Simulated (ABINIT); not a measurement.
# Beyond one shot: BaTe (Fm-3m)

Aim: iterate the self-energy on BaTe (Fm-3m) and follow the gap from cycle to cycle.

Program: ABINIT 10.8.3. Level of theory: PBE and many-body steps on it, plane waves. Results are calculated unless marked as measured.

The database entry behind the starting cell differs from later determinations by our own check (about 0.2 % short), so it need not match the best structure at ambient conditions.

## 1. The structure

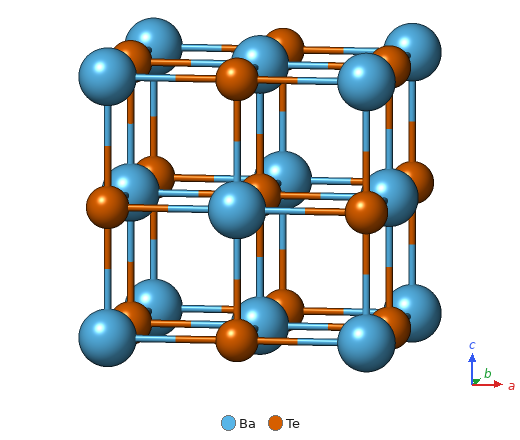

The starting structure, seen slightly off an axis (barium blue, tellurium orange). This picture shows the conventional cell, with its axes. Some periodic images of atoms are drawn too.

The cell and positions come from the Crystallography Open Database and are kept as given unless a step says otherwise. Spin-orbit coupling is left out unless a step names it.

## 2. Empty states on the mesh, 2×2×2 mesh, 52 bands

This step: ABINIT 10.8.3; DFT, PBE, plane waves, norm-conserving pseudopotentials.

The sums over transitions need many empty states on a uniform mesh; this step solves for them.

run.abi reads:

```
acell 3*1.0 Angstrom
rprim 
  -0.000000000000 3.493000000000 3.493000000000
  3.493000000000 -0.000000000000 3.493000000000
  3.493000000000 3.493000000000 -0.000000000000
ntypat 2
znucl 56 52
natom 2
typat 1 2
xred 
  0.000000000000 0.000000000000 0.000000000000
  0.500000000000 0.500000000000 0.500000000000
pp_dirpath "pseudos"
pseudos "Ba.upf, Te.upf"
ecut 34
ngkpt 2 2 2
nshiftk 1
shiftk 0 0 0
kptopt 1
chksymbreak 0
iscf -2
irdden 1
istwfk *1
nband 52
nbdbuf 4
tolwfr 1e-09
nstep 60
prtvol 0
indata_prefix "in"
outdata_prefix "out"
tmpdata_prefix "tmp"
```

Started as:

```
$ OMP_NUM_THREADS=1 mpirun -n 4 abinit run.abi > log
```

Numbers of over 12 decimals in the logs are rounded to 6 here.

Output:

```text
.Version 10.8.3 of ABINIT. v10.8.2 released Aug 2026.

 Symmetries : space group Fm -3 m (#225); Bravais cF (face-center cubic)
[... echo of the input left out ...]
== DATASET  1 ==================================================================
-   mpi_nproc: 4, omp_nthreads: 1 (-1 if OMP is not activated)
-    --> not optimal distribution: autoparal keyword recommended in input file <--

--- !DatasetInfo
iteration_state: {dtset: 1, }
dimensions: {natom: 2, nkpt: 3, mband: 52, nsppol: 1, nspinor: 1, nspden: 1, mpw: 5577, }
cutoff_energies: {ecut:  34.0, pawecutdg:  -1.0, }
[...]
0.79796    0.79796    0.79796    0.86659    0.86659    0.99266    0.99266    0.99266
   0.99575    1.00023    1.00023    1.00023    1.02058    1.02058    1.02058    1.10845
   1.13993    1.14615    1.14615    1.14615
 prteigrs : prtvol=0 or 1, do not print more k-points.

== END DATASET(S) ==============================================================
================================================================================

 -outvars: echo values of variables after computation  --------
            nband          52
             nkpt           3
          spgroup         225
 [... the other variables as echoed above ...]

 Calculation completed.
```

It took 15 s on 4 MPI ranks of Arm Neoverse N1, shared host; peak memory 0.29 GiB.

This step gave:

- gap: 1.541 eV
- k of the valence top: 0, 0, 0
- k of the conduction bottom: 0.5, 0.5, 0
- least direct gap: 1.914 eV
- k points computed: 3
- lowest point of the top converged band, above the valence top: 26.53 eV

On this mesh the gap is 1.541 eV.

The density comes from a self-consistent run that is not shown.

## 3. Screening, 2×2×2 mesh, 48 bands, screening to 87.1 eV

The RPA dielectric matrix is built and inverted for each q.

This step: RPA screening on PBE, plane waves, norm-conserving pseudopotentials.

Edit run.abi of step 2 so:

```diff
@@ -20,10 +20,11 @@
 chksymbreak 0
-iscf -2
-irdden 1
 istwfk *1
-nband 52
-nbdbuf 4
-tolwfr 1e-09
-nstep 60
-prtvol 0
+occopt 1
+irdwfk 1
+optdriver 3
+nband 48
+ecuteps 3.2
+inclvkb 2
+awtr 1
+symchi 1
 indata_prefix "in"
```

Output:

```text
.Version 10.8.3 of ABINIT. v10.8.2 released Aug 2026.

 Symmetries : space group Fm -3 m (#225); Bravais cF (face-center cubic)
[... echo of the input left out ...]
== DATASET  1 ==================================================================
-   mpi_nproc: 4, omp_nthreads: 1 (-1 if OMP is not activated)

--- !DatasetInfo
iteration_state: {dtset: 1, }
dimensions: {natom: 2, nkpt: 3, mband: 48, nsppol: 1, nspinor: 1, nspden: 1, mpw: 5577, }
cutoff_energies: {ecut:  34.0, pawecutdg:  -1.0, }
electrons: {nelect:   2.60000000E+01, charge:   0.00000000E+00, occopt:   1.00000000E+00, tsmear:   1.00000000E-02, }

 SCREENING: Calculation of the susceptibility and dielectric matrices

 Based on a program developped by R.W. Godby, V. Olevano, G. Onida, and L. Reining.
 Incorporated in ABINIT by V. Olevano, G.-M. Rignanese, and M. Torrent.
.Using double precision arithmetic ; gwpc =  8

[... cell and pseudopotentials left out ...]
--------------------------------------------------------------------------------

 ==== K-mesh for the wavefunctions ====
 Number of points in the irreducible wedge :     3
[... list of points left out ...]
 Together with 48 symmetry operations and time-reversal symmetry
 yields     8 points in the full Brillouin Zone.

 ==== Q-mesh for the screening function ====
 Number of points in the irreducible wedge :     3
[... list of points left out ...]
 Together with 48 symmetry operations and time-reversal symmetry
 yields     8 points in the full Brillouin Zone.

 setmesh: FFT mesh size selected  =    32x   32x   32
          total number of points  =        32768

 vcoul_init : cutoff-mode = AUXILIARY_FUNCTION
 q-points for optical limit:   1
     1)      0.000010    0.000020    0.000030

- screening: taking advantage of time-reversal symmetry
- Maximum band index for partially occupied states nbvw = 13
- Remaining bands to be divided among processors   nbcw = 35
- Number of bands treated by each node ~8

 Number of electrons calculated from density =   26.0000; Expected =   26.0000
 average of density, n =  0.045201
 r_s =    1.7415
 omega_plasma =   20.5084 [eV]

 calculating chi0 at frequencies [eV] :
  1    0.000000E+00    0.000000E+00
  2    0.000000E+00    2.050837E+01

--------------------------------------------------------------------------------
  q-point number  1        q = ( 0.000000, 0.000000, 0.000000) [r.l.u.]
--------------------------------------------------------------------------------
[... chi0 elements left out ...]
 For q-point:  0.000010 0.000020 0.000030
  dielectric constant =  11.8450
  dielectric constant without local fields =  14.2633

  Average fulfillment of the sum rule on Im[epsilon] for q-point    1 :     46.23  [%]
[... wings left out ...]
  q-point number  2        q = ( 0.500000, 0.000000, 0.000000) [r.l.u.]
--------------------------------------------------------------------------------
[... chi0 elements left out ...]
  Average fulfillment of the sum rule on Im[epsilon] for q-point    2 :     56.80  [%]

 [... 1 further q-points ...]
```

Elapsed: 6.1 s, on 4 MPI ranks; peak memory 0.26 GiB; 24 s of CPU time.

Numbers from this step:

- ε∞ with local fields, on this mesh, along the program's q direction: 11.85
- the same without local fields: 14.26
- plasma frequency: 20.51 eV
- plane waves in the screening matrix: 169

Local fields lower ε∞ by 17 %. On a Γ-centred mesh this coarse the value itself is usually too large, while a short band sum pulls it down.

## 4. G0W0

The self-energy is evaluated for the states that the input lists, and the levels follow from it, in one-shot runs by the linearised quasiparticle equation.

This step: G0W0 on PBE, plane waves, norm-conserving pseudopotentials.

Edit run.abi of step 3 so:

```diff
@@ -23,8 +23,17 @@
 irdwfk 1
-optdriver 3
+optdriver 4
 nband 48
+gwcalctyp 0
+ecutsigx 34
+symsigma 1
+nkptgw 2
+kptgw 
+  0.0000000000 0.0000000000 0.0000000000
+  0.5000000000 0.5000000000 0.0000000000
+bdgw 
+  11 17
+  12 15
 ecuteps 3.2
-inclvkb 2
-awtr 1
-symchi 1
+irdscr 1
+ppmodel 1
 indata_prefix "in"
```

Output:

```text
.Version 10.8.3 of ABINIT. v10.8.2 released Aug 2026.

 Symmetries : space group Fm -3 m (#225); Bravais cF (face-center cubic)
[... echo of the input left out ...]
== DATASET  1 ==================================================================
-   mpi_nproc: 4, omp_nthreads: 1 (-1 if OMP is not activated)

--- !DatasetInfo
iteration_state: {dtset: 1, }
dimensions: {natom: 2, nkpt: 3, mband: 48, nsppol: 1, nspinor: 1, nspden: 1, mpw: 5577, }
cutoff_energies: {ecut:  34.0, pawecutdg:  -1.0, }
electrons: {nelect:   2.60000000E+01, charge:   0.00000000E+00, occopt:   1.00000000E+00, tsmear:   1.00000000E-02, }

 SIGMA: Calculation of the GW corrections

 Based on a program developped by R.W. Godby, V. Olevano, G. Onida, and L. Reining.
 Incorporated in ABINIT by V. Olevano, G.-M. Rignanese, and M. Torrent.
.Using double precision arithmetic ; gwpc =  8

[... cell and pseudopotentials left out ...]
--------------------------------------------------------------------------------

 ==== K-mesh for the wavefunctions ====
 Number of points in the irreducible wedge :     3
[... list of points left out ...]
 Together with 48 symmetry operations and time-reversal symmetry
 yields     8 points in the full Brillouin Zone.

 ==== Q-mesh for screening function ====
 Number of points in the irreducible wedge :     3
[... list of points left out ...]
 Together with 48 symmetry operations and time-reversal symmetry
 yields     8 points in the full Brillouin Zone.

 vcoul_init : cutoff-mode = AUXILIARY_FUNCTION
 q-points for optical limit:   1
     1)      0.000010    0.000020    0.000030
 setmesh: FFT mesh size selected  =    50x   50x   50
          total number of points  =       125000

 Number of electrons calculated from density =   26.0000; Expected =   26.0000
 average of density, n =  0.045201
 r_s =    1.7415
 omega_plasma =   20.5084 [eV]

 === KS Band Gaps ===
  >>>> For spin  1
   Minimum direct gap =   1.9141 [eV], located at k-point      :   0.5000  0.5000  0.0000
   Fundamental gap    =   1.5408 [eV], Top of valence bands at :   0.0000  0.0000  0.0000
                                       Bottom of conduction at :   0.5000  0.5000  0.0000
 SIGMA fundamental parameters:
 PLASMON POLE MODEL  1
 number of plane-waves for SigmaX                 5577
 number of plane-waves for SigmaC and W            169
 number of plane-waves for wavefunctions          5577
 number of bands                                    48
 number of independent spin polarizations            1
 number of spinorial components                      1
 number of k-points in IBZ                           3
 number of q-points in IBZ                           3
 number of symmetry operations                      48
 number of k-points in BZ                            8
 number of q-points in BZ                            8
 number of frequencies for dSigma/dE                 9
 frequency step for dSigma/dE [eV]                0.25
 number of omega for Sigma on real axis              0
 max omega for Sigma on real axis  [eV]           0.00
 zcut for avoiding poles [eV]                     0.10

 EPSILON^-1 parameters (SCR file):
 dimension of the eps^-1 matrix on file            169
 dimension of the eps^-1 matrix used               169
 number of plane-waves for wavefunctions          5577
 number of bands                                    48
 number of q-points in IBZ                           3
 number of frequencies                               2
 number of real frequencies                          1
 number of imag frequencies                          1

 matrix elements of self-energy operator (all in [eV])

 Perturbative Calculation

--- !SelfEnergy_ee
iteration_state: {dtset: 1, }
kpoint     : [   0.000,    0.000,    0.000, ]
spin       : 1
KS_gap     :    2.952
QP_gap     :    3.962
Delta_QP_KS:    1.010
data: !SigmaeeData |
     Band     E0 <VxcDFT>   SigX SigC(E0)      Z dSigC/dE  Sig(E)    E-E0       E
       11   3.636 -11.650 -14.560   2.330   0.802  -0.246 -12.116  -0.466   3.170
       12   3.636 -11.650 -14.560   2.330   0.802  -0.246 -12.116  -0.466   3.170
       13   3.636 -11.650 -14.560   2.330   0.802  -0.246 -12.116  -0.466   3.170
       14   6.588  -8.112  -4.136  -3.317   0.825  -0.211  -7.568   0.544   7.132
       15   6.594  -8.447  -4.047  -3.359   0.817  -0.224  -7.596   0.850   7.444
       16   6.594  -8.447  -4.047  -3.359   0.817  -0.224  -7.596   0.850   7.444
       17   6.594  -8.447  -4.047  -3.359   0.817  -0.224  -7.596   0.850   7.444

--- !SelfEnergy_ee
iteration_state: {dtset: 1, }
kpoint     : [   0.500,    0.500,    0.000, ]
spin       : 1
KS_gap     :    1.914
QP_gap     :    2.982
Delta_QP_KS:    1.068
data: !SigmaeeData |
     Band     E0 <VxcDFT>   SigX SigC(E0)      Z dSigC/dE  Sig(E)    E-E0       E
       12   3.263 -11.355 -14.238   2.290   0.801  -0.249 -11.830  -0.475   2.787
       13   3.263 -11.355 -14.238   2.290   0.801  -0.249 -11.830  -0.475   2.787
       14   5.177  -7.544  -3.643  -3.176   0.819  -0.221  -6.951   0.593   5.769
       15   8.114 -10.441  -5.557  -3.277   0.818  -0.223  -9.127   1.314   9.428

== END DATASET(S) ==============================================================
================================================================================

 -outvars: echo values of variables after computation  --------
           etotal      0.0000000000E+00
            nband          48
             nkpt           3
          spgroup         225
 [... the other variables as echoed above ...]

 Calculation completed.
```

Wall time 6.2 s (4 MPI ranks); peak memory 0.65 GiB; 25 s of CPU time.

Numbers from this step:

```yaml
g0w0_gap_on_the_points_computed: 2.599 eV
starting_gap_on_the_mesh: 1.541 eV
k_of_the_valence_top: 0, 0, 0
k_of_the_conduction_bottom: 0.5, 0.5, 0
z_at_the_valence_top: 0.802
z_at_the_conduction_bottom: 0.819
least_direct_g0w0_gap_on_the_computed_points: 2.982 eV
```

The gap on the mesh goes from 1.54 eV to 2.60 eV, a correction of +1.06 eV.

## 5. QSGW, cycle 1

This step: QSGW on PBE, plane waves, norm-conserving pseudopotentials.

Edit run.abi of step 4 so:

```diff
@@ -25,12 +25,14 @@
 nband 48
-gwcalctyp 0
+gwcalctyp 28
 ecutsigx 34
-symsigma 1
-nkptgw 2
+symsigma 0
+nkptgw 3
 kptgw 
   0.0000000000 0.0000000000 0.0000000000
+  0.5000000000 0.0000000000 0.0000000000
   0.5000000000 0.5000000000 0.0000000000
 bdgw 
-  11 17
-  12 15
+  10 19
+  10 19
+  10 19
 ecuteps 3.2
```

Output:

```text
.Version 10.8.3 of ABINIT. v10.8.2 released Aug 2026.

 Symmetries : space group Fm -3 m (#225); Bravais cF (face-center cubic)
[... echo of the input left out ...]
== DATASET  1 ==================================================================
-   mpi_nproc: 4, omp_nthreads: 1 (-1 if OMP is not activated)

--- !DatasetInfo
iteration_state: {dtset: 1, }
dimensions: {natom: 2, nkpt: 3, mband: 48, nsppol: 1, nspinor: 1, nspden: 1, mpw: 5577, }
cutoff_energies: {ecut:  34.0, pawecutdg:  -1.0, }
electrons: {nelect:   2.60000000E+01, charge:   0.00000000E+00, occopt:   1.00000000E+00, tsmear:   1.00000000E-02, }

 SIGMA: Calculation of the GW corrections

 Based on a program developped by R.W. Godby, V. Olevano, G. Onida, and L. Reining.
 Incorporated in ABINIT by V. Olevano, G.-M. Rignanese, and M. Torrent.
.Using double precision arithmetic ; gwpc =  8

[... cell and pseudopotentials left out ...]
--------------------------------------------------------------------------------

 ==== K-mesh for the wavefunctions ====
 Number of points in the irreducible wedge :     3
[... list of points left out ...]
 Together with 48 symmetry operations and time-reversal symmetry
 yields     8 points in the full Brillouin Zone.

 ==== Q-mesh for screening function ====
 Number of points in the irreducible wedge :     3
[... list of points left out ...]
 Together with 48 symmetry operations and time-reversal symmetry
 yields     8 points in the full Brillouin Zone.

 vcoul_init : cutoff-mode = AUXILIARY_FUNCTION
 q-points for optical limit:   1
     1)      0.000010    0.000020    0.000030
 setmesh: FFT mesh size selected  =    50x   50x   50
          total number of points  =       125000

 Number of electrons calculated from density =   26.0000; Expected =   26.0000
[...]
--- !SelfEnergy_ee
iteration_state: {dtset: 1, }
kpoint     : [   0.500,    0.000,    0.000, ]
spin       : 1
KS_gap     :    5.320
QP_gap     :    6.659
Delta_QP_KS:    1.340
data: !SigmaeeData |
     Band     E_DFT   <VxcDFT>   E(N-1)  <Hhartree>   SigX  SigC[E(N-1)]    Z     dSigC/dE  Sig[E(N)]  DeltaE  E(N)_pert E(N)_diago
[...]
--- !SelfEnergy_ee
iteration_state: {dtset: 1, }
kpoint     : [   0.500,    0.500,    0.000, ]
spin       : 1
KS_gap     :    1.914
QP_gap     :    3.233
Delta_QP_KS:    1.319
data: !SigmaeeData |
     Band     E_DFT   <VxcDFT>   E(N-1)  <Hhartree>   SigX  SigC[E(N-1)]    Z     dSigC/dE  Sig[E(N)]  DeltaE  E(N)_pert E(N)_diago
[...]
18     9.434   -10.114     9.434    19.548    -4.668    -3.865     1.000     0.000    -8.533     1.581    11.015    11.001
       19     9.434   -10.114     9.434    19.548    -4.668    -3.879     1.000     0.000    -8.547     1.566    11.000    11.015

 New Fermi energy :        1.645746E-01 Ha ,    4.478303E+00 eV

 === QP Band Gaps ===
  >>>> For spin  1
   Minimum direct gap =   3.2310 [eV], located at k-point      :   0.5000  0.5000  0.0000
   Fundamental gap    =   2.8450 [eV], Top of valence bands at :   0.0000  0.0000  0.0000
                                       Bottom of conduction at :   0.5000  0.5000  0.0000

 writing QP data on file : out_QPS

 Convergence of QP corrections
 >>>>> For spin  1 <<<<<
.  kptgw no:  1; Maximum DeltaE = (  -0.460   0.096) for band index: 10
.  kptgw no:  2; Maximum DeltaE = (   1.040   0.000) for band index:  7
.  kptgw no:  3; Maximum DeltaE = (   1.059   0.233) for band index:  8

== END DATASET(S) ==============================================================
================================================================================

 -outvars: echo values of variables after computation  --------
           etotal      0.0000000000E+00
            nband          48
             nkpt           3
          spgroup         225
 [... the other variables as echoed above ...]

 Calculation completed.
```

Elapsed: 13 s, on 4 MPI ranks; peak memory 0.89 GiB; 52 s of CPU time.

Numbers from this step:

| Item | Value |
| --- | --- |
| quasiparticle gap on the points computed | 2.845 eV |
| gap of the density functional on the mesh | 1.541 eV |
| k of the valence top | 0, 0, 0 |
| k of the conduction bottom | 0.5, 0.5, 0 |
| Z at the valence top | 1 |
| Z at the conduction bottom | 1 |
| least direct quasiparticle gap on the computed points | 3.231 eV |

Against G0W0 in ABINIT (2×2×2 mesh, 48 bands, screening to 87.1 eV, Godby-Needs plasmon pole), the gap moves by +0.246 eV.

(Part 1 of 3 ends here.)

[Paths, hosts, dates, memory and timing lines, banners, echoed tables and standing remarks are left out of the program output.]

[Logs are printed without paths, hosts, clocks, repeated set-up lines and the standing remarks that a program may print on its own settings, such as how far it seeks lower states.]

[Runs of the session that timed out or met a known fault of the program may be left out.]

[Hosts, paths, dates, database ids (printed as entryN), source tags and the programs' standing remarks are cut or masked in the printed files.]

[G0W0 gaps are taken among the corrected bands and points alone; a level outside them can change the order at an edge.]

[Where the unnamed code stands beside ABINIT at settings called matched, ABINIT's density can come from a denser mesh and the files from another edition; pairs whose starting gaps differed by over 0.03 eV were left out, so agreement reads better than it is.]
